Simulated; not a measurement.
Single-point calculation of AlN (charge +0.5)

The run: single-point calculation of AlN (4 atoms in the cell, total charge +0.5). Method and program: DFT PBE, scalar-relativistic, plane waves, PAW, no spin polarisation.

The structure derives from an entry of the Crystallography Open Database. Figures and captions count atoms from 1; the log counts them from 0 in places.

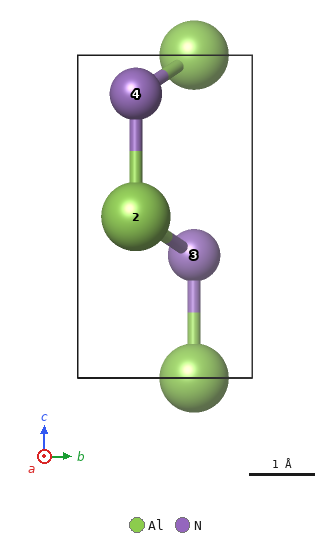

Figure 1. The structure (ball-and-stick view of the cell of the calculation, along the a axis; atoms are numbered from 1 in the order of the input). Near neighbours in the crystal (not all of them lie inside the picture): Al has 4 N at 1.89 Å; N has 4 Al at 1.89 Å.

Input
```yaml
crystal:
  lattice:
    - [3.113, 0.0, 0.0]
    - [-1.5565, 2.695937082, 0.0]
    - [0.0, 0.0, 4.981]
  atoms:
    - { symbol: Al, position: [0.3333333333, 0.6666666667, 0.0] }
    - { symbol: Al, position: [0.6666666667, 0.3333333333, 0.5] }
    - { symbol: "N", position: [0.3333333333, 0.6666666667, 0.38] }
    - { symbol: "N", position: [0.6666666667, 0.3333333333, 0.88] }
total_charge: 0.5
basis:
  ecutwfc: 420
  fft_grid_basis: typed
kpoints:
  mp_grid: { grid: [12, 12, 6] }
hamiltonian:
  xc: pbe
scf:
  occupations: { method: gaussian, width: 0.05 }
output:
  forces: true
  stress: true
  eigenvalues: true
  bader: true
  write_density: true
  volumetric_format: npy
```

Hardware: 1 thread of Intel Xeon (Emerald Rapids), 360 GiB of memory available, shared host.

Command:
```bash
dft run input.yaml --threads 1 --pin off --max-ram 2560MiB --backend cpu --events-out ev --progress --plain --runs-dir out
```

Log
```
Engine: dft, x86_64-unknown-linux-gnu
Pseudopotentials: kind: paw
Pseudopotential: Al, paw, valence charge 3, recommended cutoff 420 eV (normal), Al.paw
Pseudopotential: N, paw, valence charge 5, recommended cutoff 420 eV (normal), N.paw
Functional definition: PBE
  parameter kappa = 0.804
  parameter beta = 0.06672455060314922
  exchange = pbe_x(kappa = kappa, mu = beta*pi^2/3)
  correlation = pbe_c(beta = beta)
Crystal: 4 atoms, lattice volume = 41.803 Å³
Basis set: ecut = 420 eV, 809 PW (Γ), exchange–correlation on 48×48×72 points (8 copies of the dense FFT grid, shifted against one another)
Bands: 12, of which v1, the nominal top of the filled ones, is band 8 counted from 1 (7 counted from 0)
Symmetry: 12 space group operations
Space group: P63mc (ITA 186), of the structure as read, at distance tolerance 3.5e-5 Å
k-points: 76 of 864 (time reversal used)
Non-local potential: Al, projectors of the file, l = 0: 2, l = 1: 2, l = 2: 1
Non-local potential: N, projectors of the file, l = 0: 2, l = 1: 2, l = 2: 1
PAW form: soft (Blöchl's): semilocal exchange-correlation on the pseudo side does not see the compensation charge
PAW one-centre angular grid: Al, 110 points (default); XC on 64 Gauss nodes
PAW one-centre angular grid: N, 110 points (default); XC on 64 Gauss nodes
Initial density: superposition of atomic densities (neutral atoms scaled as one to the charged cell's electrons: chi_scale 0, normalization atom), corrected by the library's trained network
Initial wavefunctions: pseudopotential atomic-orbital guess
Functional: x = pbe(κ = 0.804, μ = 0.2195149727645171), c = pbe(β = 0.06672455060314922)
SCF iter   1: F=—  HF=-1851.942825 eV  |F-HF|=—  |Δ(HF+E_count)|=         —  Δρ=3.11e-2  dr2=3.66e-1  ethr=1.77e-3  ⟨swp⟩=5.6  Hψ=5935  notcnv=0
preconditioner: auto → none  [metal: Δε(μ)=0.020 eV  Ē_g=13.213 eV  σ=0.050 eV  W_gap=0.22  n_scr=2 (ndim 8)  ℏωp=22.6 eV  f_vac=0.000  D(μ)=2.29/eV (n_scr^D=22)  sad-step TF]
SCF iter   2: F=—  HF=-1851.854830 eV  |F-HF|=—  |Δ(HF+E_count)|=   8.80e-2  Δρ=1.30e-2  dr2=7.30e-2  ethr=1.77e-3  ⟨swp⟩=2.1  Hψ=1848  notcnv=0  defer=3
SCF iter   3: F=—  HF=-1851.836134 eV  |F-HF|=—  |Δ(HF+E_count)|=   1.87e-2  Δρ=1.20e-3  dr2=2.76e-4  ethr=4.71e-4  ⟨swp⟩=2.1  Hψ=1648  notcnv=0  defer=6
SCF iter   4: F=—  HF=-1851.836193 eV  |F-HF|=—  |Δ(HF+E_count)|=   5.85e-5  Δρ=1.25e-4  dr2=5.60e-6  ethr=1.78e-6  ⟨swp⟩=2.8  Hψ=1454  notcnv=0  defer=6
SCF iter   5: F=—  HF=-1851.836000 eV  |F-HF|=—  |Δ(HF+E_count)|=   1.93e-4  Δρ=1.13e-5  dr2=2.14e-8  ethr=6.45e-10  ⟨swp⟩=3.4  Hψ=4030  notcnv=0
SCF iter   6: F=-1851.836000 eV  HF=-1851.836000 eV  |F-HF|=4.37e-10  |Δ(HF+E_count)|=   2.58e-8  Δρ=2.60e-6  dr2=1.31e-9  ethr=1.38e-10  ⟨swp⟩=1.8  Hψ=3002  notcnv=0
SCF 1 converged in 6 iterations: F = -1851.836000 eV  dr2 = 1.31e-9
  greatest PAW one-centre occupation: 0.793 electrons in one spin orbital (limit 2), on the N atom at site 2 (counted from 0), in its partial waves of l = 0
SCF converged after 6 iterations
Free energy (F): -1851.836000 eV
Harris-Foulkes:  -1851.836000 eV  (|F-HF|=4.37e-10)
Internal energy: -1851.833284 eV  (E = F + TS)
E sigma→0 (E₀):  -1851.834642 eV
Entropy (-TS):   -0.002715 eV (-0.679 meV/atom)
Fermi energy:    6.400580 eV
--- Per-component energies (eV) ---
  E_band       = 24.731753
  E_kinetic    = 309.752082
  E_local      = -444.117055  (includes V_loc(G=0)·N_el)
  E_nonlocal   = 110.148658
  E_hartree    = 151.629734
  E_xc         = -198.114314
  E_vxc        = -208.671321  (∫ρ·V_xc dr)
  E_paw        = -1189.469310  (= ΣΔE_a)
  E_vpaw       = -45.640235  (= ΣTr[D̂ρ^β])
  E_aug_tail   = 0.000190  (compensation charges beyond the density's cutoff)
  E_ewald      = -591.663270
  E_smearing   = -0.002715  (= −TS)
  E_closure    = 0.000000  (closes the sum)
  E_deformation_potential = 8.582004  (in the stress; not in F)
  Σ components = -1851.836000   (vs F -1851.836000, Δ=0.00e0)
--- Forces (eV/Å), atoms counted from 1 ---
  atom   1  Al     0.00000000    -0.00000000    -0.21566947
  atom   2  Al    -0.00000000     0.00000000    -0.21566947
  atom   3  N     -0.00000000     0.00000000     0.21564653
  atom   4  N     -0.00000000    -0.00000000     0.21564653
  max |Σ_I F_I| component: 4.59e-5 eV/Å
--- Stress (GPa, compression-positive) ---
       16.758355      -0.000000      -0.000000
       -0.000000      16.758355      -0.000000
        0.000000      -0.000000      16.622884
  P = ⅓ Tr σ = 16.7132 GPa (167.132 kbar)
--- Band table (eV; the first three rows and the last of 76) ---
  k-point 0: bands = ["-8.1468", "-6.0932", "1.1476", "6.0801", "6.0801", "6.7057", "6.7057", "6.8599", "11.3762", "13.8986", "17.6800", "18.4665"]
  k-point 1: bands = ["-8.0436", "-6.2874", "1.4999", "6.1201", "6.1201", "6.3009", "6.6613", "6.6613", "11.8407", "13.9560", "17.5243", "18.4338"]
  k-point 2: bands = ["-7.7452", "-6.7545", "2.4298", "5.0761", "6.2297", "6.2297", "6.5422", "6.5422", "12.7713", "13.9785", "17.3053", "18.4342"]
  k-point 75: bands = ["-5.7260", "-5.7260", "2.2663", "2.2663", "3.2622", "3.2622", "6.1194", "6.1194", "14.6583", "14.6583", "15.1195", "15.1195"]
--- Bader charges: 4 sites ---
  site symbol  charge [e]  shift [e]
     0     Al      2.4528     0.0012
     1     Al      2.4528     0.0012
     2      N     -2.2028     0.0012
     3      N     -2.2028     0.0012
  estimated error of the sums over rays = 5.7e-4 e
```

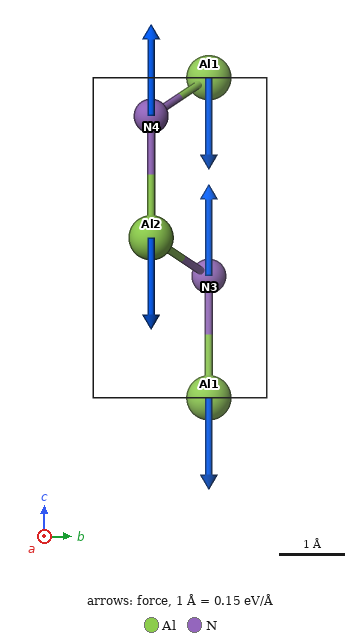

Figure 2. Forces on the atoms as blue arrows (ball-and-stick view of the cell of the calculation, along the a axis; atoms are numbered from 1 in the order of the input). The largest act on Al1, Al2 (0.22 eV/Å); N3, N4 (0.22 eV/Å). The geometry is not a stationary point of this energy.

Results in brief

```csv
quantity,value
outcome,converged
space group (tolerance 0.01 Å),P6₃mc (186)
electrons treated,15.500
free energy,−1851.8360 eV
Fermi energy,6.401 eV
gap on the k-point mesh,none (metallic)
pressure,16.71 GPa
largest force (length of the vector),0.216 eV/Å
wall time,50 s
peak memory,0.46 GiB
```
